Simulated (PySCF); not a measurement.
# 1,1,1,2-tetrafluorochloroethane (C₂HClF₄): NMR shifts, electronic excitations and K edges in gas and solvents

Aim: compute the NMR shifts, electronic excitations and K edges of 1,1,1,2-tetrafluorochloroethane (C₂HClF₄) (`F[C@H](Cl)C(F)(F)F`), and see what a dielectric continuum does where one was used.

Programs: PySCF 2.14.0, with density-fitted response routines of our own. Each step states its level of theory. These are calculated values for one molecule, in the gas phase or a continuum, unless marked as measured. Atoms count from 0, in the outputs and in this text.

**Measured values to compare with.**

From NIST CCCBDB Release 22 (SRD 101), experimental dipoles, for the gas: dipole moment 1.469 D.

How close the calculation comes is told below.

## (1) The molecule as given

8 atoms, charge 0, multiplicity 1; geometry from: GFN2-xTB.

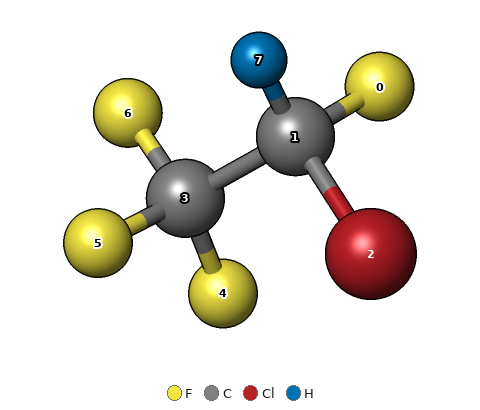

As it starts; fluorine yellow, carbon grey, chlorine red, hydrogen blue, atoms numbered; sticks join atoms by distance.

## (2) Geometry optimisation at PBE0-D3(BJ)/def2-SVP

The job: settings as JSON, then the geometry in Å.

```
{"job": {"xc": "PBE0", "basis": "def2-SVP", "d3": "d3bj", "grid": 1, "kind": "geom"}, "charge": 0, "multiplicity": 1}
F      0.967245     1.345327    -0.645977
C      0.701785     0.298584     0.162736
Cl     1.842238    -1.023999    -0.161366
C     -0.733752    -0.196202    -0.098999
F     -0.911627    -0.634542    -1.338318
F     -1.039510    -1.190735     0.736852
F     -1.616926     0.782510     0.115776
H      0.799604     0.628470     1.204731
```

Output:

```text
step   0  E = -935.26665319  max force = 0.012461
step   1  E = -935.26269902  max force = 0.055263
step   2  E = -935.26657630  max force = 0.016136
step   3  E = -935.26733664  max force = 0.003903
step   4  E = -935.26750622  max force = 0.001369
step   5  E = -935.26760500  max force = 0.003794
step   6  E = -935.26769023  max force = 0.003161
step   7  E = -935.26771348  max force = 0.000982
step   8  E = -935.26771651  max force = 0.000311
optimisation converged
```

Run time: 33 s. Hardware: 1 thread, shared host.

Along the way: (the energy doesn't fall at every step)

```
step  energy from step 0 (eV)  largest force component (eV/Å)
   0                   0.0000                          0.6408
   1                   0.1076                          2.8417
   2                   0.0021                          0.8297
   3                  -0.0186                          0.2007
   4                  -0.0232                          0.0704
   5                  -0.0259                          0.1951
   6                  -0.0282                          0.1625
   7                  -0.0289                          0.0505
   8                  -0.0289                          0.0160
```

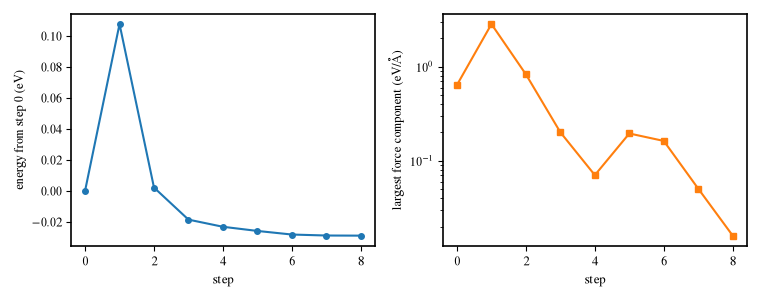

Energy and largest force along the relaxation.

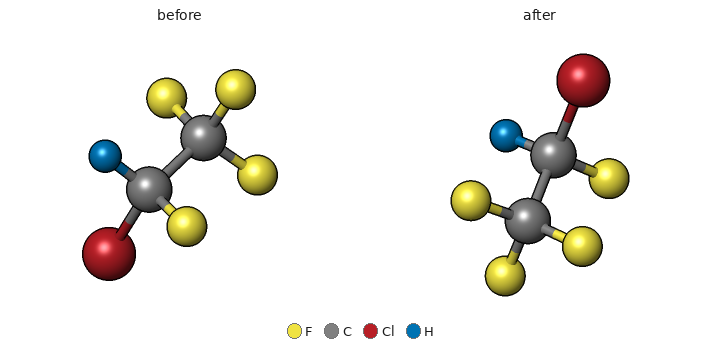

The geometry before (left) and after (right).

Distances of close pairs at the start and the end, largest changes first:

```
  bond  before (Å)  after (Å)  change (Å)
C1–Cl2       1.776      1.763      -0.013
 C1–C3       1.541      1.531      -0.009
 C3–F5       1.335      1.328      -0.007
 F0–C1       1.349      1.343      -0.006
 C3–F6       1.336      1.330      -0.005
 C3–F4       1.327      1.323      -0.004
 C1–H7       1.097      1.101      +0.003
```

The final coordinates are the input of the step that follows.

```
                         at the end point                value
  point group (found at 0.08 Å tolerance)                   C1
rotational constants (GHz, main isotopes)  3.192, 1.792, 1.457
                        dipole moment (D)                 1.39
```

## (3) Nuclear shieldings: PBE0/pcSseg-1 in tetrahydrofuran

The job: settings as JSON, then the geometry in Å.

```
{"job": {"kind": "nmr", "xc": "PBE0", "basis": "pcSseg-1", "solvent": "tetrahydrofuran", "pop": true}, "charge": 0, "multiplicity": 1}
F     -1.057358    -0.986898    -0.991429
C     -0.641821    -0.392397     0.138831
Cl    -1.832946     0.777502     0.704567
C      0.696605     0.297885    -0.139622
F      0.585086     1.227154    -1.074584
F      1.165500     0.855103     0.970609
F      1.571940    -0.614585    -0.552907
H     -0.498958    -1.145614     0.928667
```

Method: GIAO PBE0/pcSseg-1 NMR shielding, non-relativistic, IEF-PCM tetrahydrofuran.

Output:

```text
coarse grid: 8760 points
cycle   1  E = -935.4867827329  dE =  1.197e+00  |g| = 9.903e-01  |ddm| = 2.472e+00
cycle   2  E = -935.2784411948  dE =  2.083e-01  |g| = 1.545e+00  |ddm| = 1.246e+00
cycle   3  E = -935.6543979580  dE = -3.760e-01  |g| = 4.751e-02  |ddm| = 7.662e-01
cycle   4  E = -935.6546111207  dE = -2.132e-04  |g| = 3.412e-02  |ddm| = 4.724e-02
cycle   5  E = -935.6547933053  dE = -1.822e-04  |g| = 8.106e-03  |ddm| = 2.221e-02
cycle   6  E = -935.6548017929  dE = -8.488e-06  |g| = 1.849e-03  |ddm| = 4.724e-03
final grid: 85952 points
cycle   7  E = -935.7184718250  dE = -3.820e-05  |g| = 6.404e-03  |ddm| = 1.696e-02
cycle   8  E = -935.7184656886  dE =  6.136e-06  |g| = 8.972e-03  |ddm| = 8.302e-03
cycle   9  E = -935.7184788292  dE = -1.314e-05  |g| = 6.513e-04  |ddm| = 4.609e-03
cycle  10  E = -935.7184788800  dE = -5.081e-08  |g| = 1.192e-04  |ddm| = 5.001e-04
cycle  11  E = -935.7184788821  dE = -2.063e-09  |g| = 3.718e-05  |ddm| = 9.500e-05
cycle  12  E = -935.7184788823  dE = -2.085e-10  |g| = 1.511e-05  |ddm| = 3.380e-05
converged SCF energy = -935.7184788823

GIAO shielding tensors (ppm)
atom      isotropic    diamagn.    paramagn.     s11        s22        s33       span
  0 F      355.896     470.630    -114.734    299.877    334.281    433.530    133.653
  1 C       83.456     241.946    -158.490     48.058     86.659    115.652     67.594
  2 Cl     748.923    1145.194    -396.271    469.431    732.074   1045.262    575.831
  3 C       58.957     239.825    -180.868     51.695     59.130     66.045     14.350
  4 F      281.317     471.572    -190.256    209.401    285.617    348.932    139.531
  5 F      268.328     471.842    -203.515    196.421    266.311    342.251    145.830
  6 F      270.417     471.789    -201.372    191.488    271.932    347.830    156.342
  7 H       24.990      26.412      -1.422     21.983     24.128     28.858      6.874
```

Run time: 8.3 s. Hardware: 1 thread, shared host.

The references, computed at this level on geometries of the same kind, shield at (ppm): 1H TMS 31.24, 13C TMS 185.3, 19F CFCl3 180.0. Their shielding less the atom's gives the shift. The references are single molecules in the same continuum, so shifts against H2O, NH3, PH3, H3PO4 or CFCl3 are not on the usual liquid scales and can be off by tens of ppm. Atoms listed in one row are averaged.

```
     atoms                               environment  σ (ppm)  δ (ppm)
        C3                                CF3 carbon     59.0    126.3
        C1                 sp3 CH bonded to Cl and F     83.5    101.8
        H7  hydrogen on an sp3 CH bonded to Cl and F    24.99     6.25
F4, F5, F6                   fluorine of a CF3 group    273.4    -93.4
        F0                 fluorine on an sp3 carbon    355.9   -175.9
       Cl2                      chlorine bonded to C      749        –
```

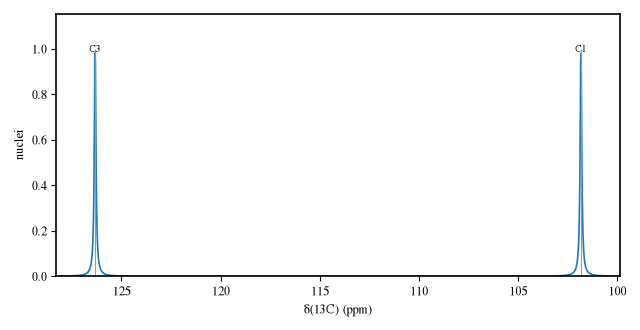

13C lines at the computed shifts, without couplings. Lines are broadened to a width of 0.10 ppm (Lorentzian).

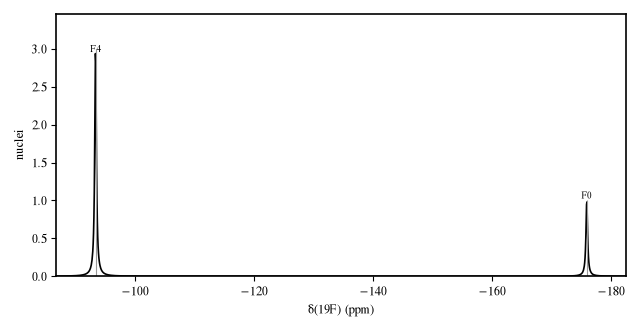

19F lines at the computed shifts, without couplings. Lines are broadened to a width of 0.33 ppm (Lorentzian).

The run also stored atomic charges by several schemes (e):

```
     atoms  Mulliken    IAO  Hirshfeld  ESP fit
        F0     -0.27  -0.27      -0.09    -0.07
        C1      0.14   0.13       0.07    -0.24
       Cl2     -0.09  -0.06      -0.05    -0.03
        C3      0.79   0.80       0.24     0.53
F4, F5, F6     -0.25  -0.27      -0.08    -0.16
```

IAO charges:

```
atom  value (e)
  F0      -0.27
  C1       0.13
 Cl2      -0.06
  C3       0.80
  F4      -0.26
  F5      -0.27
  F6      -0.27
  H7       0.20
```

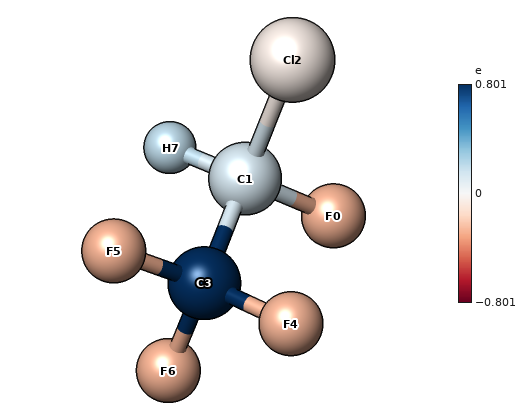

IAO charges, as colours on the atoms.

Mayer bond orders: F0–C1 0.95, C1–Cl2 1.03, C1–C3 0.92, C3–F4 1.03, C3–F5 1.02, C3–F6 1.01.

## (4) Ultraviolet spectrum: CAM-B3LYP/def2-SVPD

Settings changed since step 3:

```diff
@@ -1,2 +1,2 @@
-{"job": {"kind": "nmr", "xc": "PBE0", "basis": "pcSseg-1", "solvent": "tetrahydrofuran", "pop": true}, "charge": 0, "multiplicity": 1}
+{"job": {"kind": "uv", "xc": "CAM-B3LYP", "basis": "def2-SVPD", "dynamic": true, "nstates": 6, "ntriplets": 0}, "charge": 0, "multiplicity": 1}
 F     -1.057358    -0.986898    -0.991429
```

With the program's defaults for keys left out, this is: TDDFT CAM-B3LYP/def2-SVPD, vertical, gas phase, core orbitals frozen in the response.

Output:

```text
coarse grid: 8760 points
cycle   1  E = -935.4864547075  dE =  1.257e+00  |g| = 1.056e+00  |ddm| = 3.256e+00
cycle   2  E = -935.3631627277  dE =  1.233e-01  |g| = 1.426e+00  |ddm| = 2.023e+00
cycle   3  E = -935.6986852029  dE = -3.355e-01  |g| = 6.322e-02  |ddm| = 1.110e+00
cycle   4  E = -935.6992593316  dE = -5.741e-04  |g| = 3.271e-02  |ddm| = 9.069e-02
cycle   5  E = -935.6994349772  dE = -1.756e-04  |g| = 1.018e-02  |ddm| = 3.392e-02
cycle   6  E = -935.6994522253  dE = -1.725e-05  |g| = 2.289e-03  |ddm| = 9.483e-03
cycle   7  E = -935.6994533426  dE = -1.117e-06  |g| = 5.050e-04  |ddm| = 3.071e-03
final grid: 85952 points
cycle   8  E = -935.8054076152  dE = -2.163e-05  |g| = 3.910e-03  |ddm| = 3.289e-02
cycle   9  E = -935.8054067347  dE =  8.805e-07  |g| = 4.653e-03  |ddm| = 5.910e-03
cycle  10  E = -935.8054100227  dE = -3.288e-06  |g| = 2.538e-04  |ddm| = 3.055e-03
cycle  11  E = -935.8054100346  dE = -1.195e-08  |g| = 1.122e-04  |ddm| = 4.454e-04
cycle  12  E = -935.8054100368  dE = -2.202e-09  |g| = 3.877e-05  |ddm| = 1.209e-04
cycle  13  E = -935.8054100371  dE = -2.376e-10  |g| = 6.062e-06  |ddm| = 3.191e-05
converged SCF energy = -935.8054100371

Static polarisability (au): isotropic 42.907, principal 38.657 40.246 49.819

Singlet excitations
state   eV       nm        f      main configurations
  1   7.6148    162.8   0.00127   H->L 0.88
  2   7.9569    155.8   0.00162   H-1->L 0.89
  3   8.9773    138.1   0.02254   H->L+1 0.86
  4   9.3644    132.4   0.05058   H-1->L+1 0.87
  5   9.5811    129.4   0.01894   H->L+2 0.67, H->L+4 0.10
  6   9.9738    124.3   0.03222   H-1->L+2 0.38, H-2->L 0.31
```

Run time: 20 s. Hardware: 1 thread, shared host.

Frontier orbitals and where they lie:

```
orbital      eV                       atoms
 HOMO−3  -13.27  F0 43 %, Cl2 21 %, C1 17 %
 HOMO−2  -12.95  F0 29 %, Cl2 21 %, C1 15 %
 HOMO−1  -11.41    Cl2 84 %, C1 7 %, F0 5 %
   HOMO  -11.07   Cl2 74 %, C1 12 %, H7 4 %
   LUMO    0.79   Cl2 60 %, C1 21 %, H7 5 %
 LUMO+1    1.13  Cl2 27 %, C1 21 %, H7 15 %
 LUMO+2    1.93  Cl2 26 %, F0 20 %, F5 19 %
```

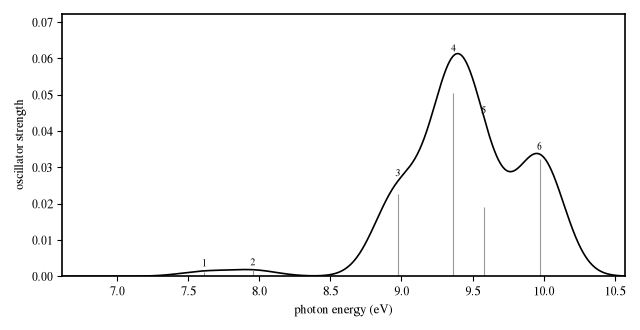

Absorption spectrum from the 6 singlet states computed; above the last one it falls off for lack of states. Lines are broadened to a width of 0.40 eV (Gaussian).

Further results of this job:

```
           property  computed  measured
  dipole moment (D)      1.48      1.47
polarisability (Å³)      6.36         –
 HOMO–LUMO gap (eV)     11.86         –
      −ε(HOMO) (eV)     11.07         –
C6 with itself (au)       989         –
```

Measured: gas; NIST CCCBDB Release 22 (SRD 101), experimental dipoles.

## (5) Ultraviolet spectrum: CAM-B3LYP/def2-SVPD in tetrahydrofuran

Settings changed since step 4:

```diff
@@ -1,2 +1,2 @@
-{"job": {"kind": "uv", "xc": "CAM-B3LYP", "basis": "def2-SVPD", "dynamic": true, "nstates": 6, "ntriplets": 0}, "charge": 0, "multiplicity": 1}
+{"job": {"kind": "uv", "xc": "CAM-B3LYP", "basis": "def2-SVPD", "solvent": "tetrahydrofuran", "nstates": 6, "ntriplets": 0}, "charge": 0, "multiplicity": 1}
 F     -1.057358    -0.986898    -0.991429
```

With the program's defaults for keys left out, this is: TDDFT CAM-B3LYP/def2-SVPD, vertical, IEF-PCM tetrahydrofuran (non-equilibrium linear response), core orbitals frozen in the response.

Output:

```text
coarse grid: 8760 points
cycle   1  E = -935.4955074503  dE =  1.249e+00  |g| = 1.043e+00  |ddm| = 3.256e+00
cycle   2  E = -935.3925979961  dE =  1.029e-01  |g| = 1.374e+00  |ddm| = 1.970e+00
cycle   3  E = -935.7027148655  dE = -3.101e-01  |g| = 6.505e-02  |ddm| = 1.070e+00
cycle   4  E = -935.7033422218  dE = -6.274e-04  |g| = 3.126e-02  |ddm| = 9.133e-02
cycle   5  E = -935.7035088147  dE = -1.666e-04  |g| = 9.146e-03  |ddm| = 3.248e-02
cycle   6  E = -935.7035228088  dE = -1.399e-05  |g| = 2.339e-03  |ddm| = 8.995e-03
cycle   7  E = -935.7035239394  dE = -1.131e-06  |g| = 4.900e-04  |ddm| = 3.002e-03
final grid: 85952 points
cycle   8  E = -935.8094592577  dE = -2.171e-05  |g| = 3.886e-03  |ddm| = 3.295e-02
cycle   9  E = -935.8094584586  dE =  7.991e-07  |g| = 4.588e-03  |ddm| = 5.871e-03
cycle  10  E = -935.8094616464  dE = -3.188e-06  |g| = 2.296e-04  |ddm| = 2.995e-03
cycle  11  E = -935.8094616562  dE = -9.789e-09  |g| = 1.092e-04  |ddm| = 4.269e-04
cycle  12  E = -935.8094616583  dE = -2.110e-09  |g| = 3.624e-05  |ddm| = 1.201e-04
cycle  13  E = -935.8094616585  dE = -2.151e-10  |g| = 5.614e-06  |ddm| = 3.017e-05
converged SCF energy = -935.8094616585

Static polarisability (au): isotropic 51.727, principal 47.010 48.457 59.713

Singlet excitations
state   eV       nm        f      main configurations
  1   7.6410    162.3   0.00143   H->L 0.89
  2   8.0229    154.5   0.00222   H-1->L 0.90
  3   9.0377    137.2   0.03360   H->L+1 0.81
  4   9.4527    131.2   0.08324   H-1->L+1 0.79
  5   9.5972    129.2   0.03066   H->L+2 0.49, H->L+4 0.17
  6  10.0093    123.9   0.08004   H-2->L 0.26, H-1->L+2 0.19, H->L+3 0.17
```

Run time: 19 s. Hardware: 1 thread, shared host.

In short: HOMO -10.90 eV, LUMO 0.99 eV; lowest singlet 7.64 eV.

## (6) K-edge absorption: BHandHLYP/def2-SVPD+aug-pcX-1+pcseg-1

Settings changed since step 5:

```diff
@@ -1,2 +1,2 @@
-{"job": {"kind": "uv", "xc": "CAM-B3LYP", "basis": "def2-SVPD", "solvent": "tetrahydrofuran", "nstates": 6, "ntriplets": 0}, "charge": 0, "multiplicity": 1}
+{"job": {"kind": "xas", "xc": "BHandHLYP", "basis": {"default": "aug-pcX-1", "H": "pcseg-1", "Cl": "def2-SVPD"}}, "charge": 0, "multiplicity": 1}
 F     -1.057358    -0.986898    -0.991429
```

Method: core-valence-separated TDA BHandHLYP/aug-pcX-1 H:pcseg-1 Cl:def2-SVPD, K edges, non-relativistic, gas phase.

Output:

```text
coarse grid: 8760 points
cycle   1  E = -935.7553821905  dE =  1.233e+00  |g| = 1.048e+00  |ddm| = 3.063e+00
cycle   2  E = -935.6913357362  dE =  6.405e-02  |g| = 1.294e+00  |ddm| = 1.560e+00
cycle   3  E = -935.9538228612  dE = -2.625e-01  |g| = 5.637e-02  |ddm| = 8.638e-01
cycle   4  E = -935.9543183205  dE = -4.955e-04  |g| = 2.975e-02  |ddm| = 7.158e-02
cycle   5  E = -935.9544565861  dE = -1.383e-04  |g| = 8.430e-03  |ddm| = 2.469e-02
cycle   6  E = -935.9544672324  dE = -1.065e-05  |g| = 2.090e-03  |ddm| = 7.061e-03
cycle   7  E = -935.9544680343  dE = -8.019e-07  |g| = 4.173e-04  |ddm| = 2.398e-03
final grid: 85952 points
cycle   8  E = -935.9959506691  dE = -9.357e-05  |g| = 3.623e-03  |ddm| = 2.337e-02
cycle   9  E = -935.9959505614  dE =  1.077e-07  |g| = 3.149e-03  |ddm| = 3.878e-03
cycle  10  E = -935.9959519216  dE = -1.360e-06  |g| = 5.234e-04  |ddm| = 2.094e-03
cycle  11  E = -935.9959519629  dE = -4.136e-08  |g| = 1.027e-04  |ddm| = 4.388e-04
cycle  12  E = -935.9959519648  dE = -1.901e-09  |g| = 2.090e-05  |ddm| = 1.014e-04
cycle  13  E = -935.9959519649  dE = -5.844e-11  |g| = 9.101e-06  |ddm| = 1.818e-05
converged SCF energy = -935.9959519649

C K edge
   eV          f      from atoms
  287.424   0.07345   C1
  288.979   0.05928   C1
  290.168   0.03414   C1
  292.020   0.07598   C3
  292.115   0.01280   C1
  292.315   0.08244   C3
  292.446   0.00780   C1
  292.723   0.00788   C1
  292.784   0.01143   C1
  293.174   0.00113   C1
  293.676   0.00260   C1
  293.830   0.00699   C1

F K edge
   eV          f      from atoms
  685.916   0.03722   F0
  687.024   0.02926   F6
  687.242   0.00514   F0
  687.325   0.03032   F4
  687.420   0.03222   F5
  687.984   0.00630   F0
  688.232   0.00532   F5
  688.305   0.00900   F6
  688.427   0.00450   F4
  688.691   0.00595   F5
  688.711   0.00792   F4
  688.843   0.00766   F6
  688.900   0.00438   F0
  688.947   0.00612   F6
  689.149   0.00436   F5
  689.214   0.00596   F4
  689.232   0.00310   F0
  689.404   0.00435   F0
  689.441   0.01210   F5
  689.487   0.00840   F6
```

It took 16 s on 1 thread, shared host.

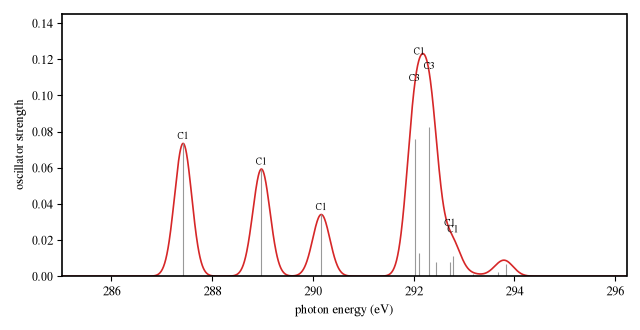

The C K edge. Lines are broadened to a width of 0.40 eV (Gaussian).

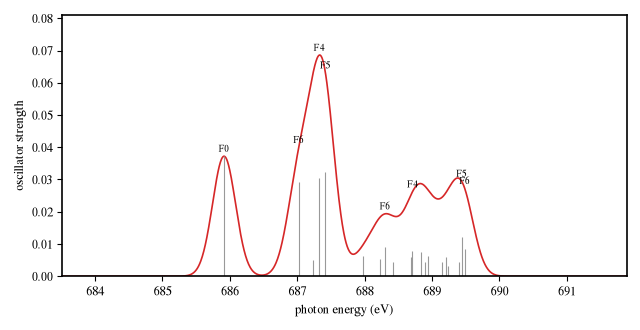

The F K edge. Lines are broadened to a width of 0.40 eV (Gaussian).

## (7) Comparing the runs: electronic excitations

Excitations and ground-state properties, with basis size and wall time:

```
                                   run  lowest singlet (eV)  brightest (eV)      f  gap (eV)  α (Å³)  μ (D)  functions  time
                   CAM-B3LYP/def2-SVPD                 7.61            9.36  0.051     11.86    6.36   1.48        167  20 s
CAM-B3LYP/def2-SVPD in tetrahydrofuran                 7.64            9.45  0.083     11.89    7.67   1.85        167  19 s
```

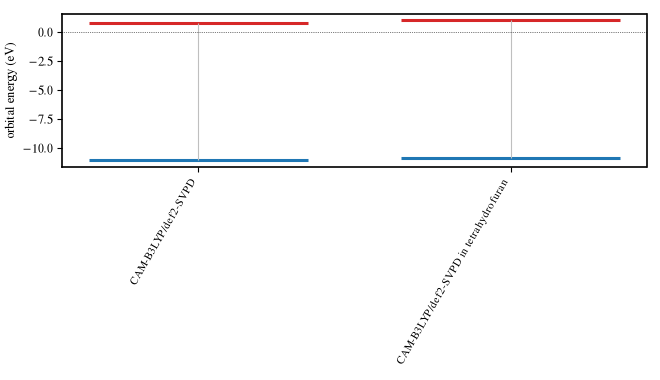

HOMO (blue) and LUMO (red) run by run.

## (8) What came out

| quantity | value |
| --- | --- |
| point group | C1 |
| rotational constants (main isotopes) | 3.19, 1.79, 1.46 GHz |
| 13C shifts against TMS (PBE0/pcSseg-1, tetrahydrofuran) | 126.3, 101.8 ppm |
| 1H shifts against TMS (PBE0/pcSseg-1, tetrahydrofuran) | 6.25 ppm |
| 19F shifts against CFCl3 (PBE0/pcSseg-1, tetrahydrofuran, means over atoms taken as alike) | -93.4, -175.9 ppm |
| shieldings of Cl (PBE0/pcSseg-1, tetrahydrofuran) | Cl2 748.9 ppm |
| lowest singlet (CAM-B3LYP/def2-SVPD) | 7.61 eV (163 nm), f = 0.001 |
| brightest single state of those computed | state 4, 9.36 eV, f = 0.051 |
| C K edge | first line 287.42 eV, strongest 292.31 eV (f = 0.082) |
| F K edge | first line 685.92 eV, strongest 685.92 eV (f = 0.037) |
| range of the lowest singlet | 7.61 to 7.64 eV |

What this shows: Over 8 steps the energy fell by 0.029 eV; of the close pairs, C1–Cl2 changed most, 1.776 to 1.763 Å. No frequency check was run at this level, so the end point may be a saddle. At PBE0/pcSseg-1: The widest tensor belongs to Cl2: span 576 ppm, with a paramagnetic part of -396 ppm. The first singlet state (HOMO→LUMO 0.88) lies at 7.61 eV and is weak; of the 6 states computed, the strongest absorption comes from state 4 at 9.36 eV (the last state computed is bright too, and its partners may lie past the list). The dipole moment, 1.48 D, compares with 1.47 D measured (one conformer here). At the C edge the strongest single line lifts a 1s electron of C3 into several orbitals, led by LUMO+10 (weight 0.23), 4.9 eV above the first line. At the F edge the strongest single line lifts a 1s electron of F0 into several orbitals, led by LUMO+10 (weight 0.21), and it is the first line. Absolute edge energies from this method are off by several eV; spacings are better. The lowest singlet runs from 7.61 eV (CAM-B3LYP/def2-SVPD) to 7.64 eV (CAM-B3LYP/def2-SVPD in tetrahydrofuran), while the orbital gap spans 11.86 to 11.89 eV. The lowest state need not be the same one in every run.
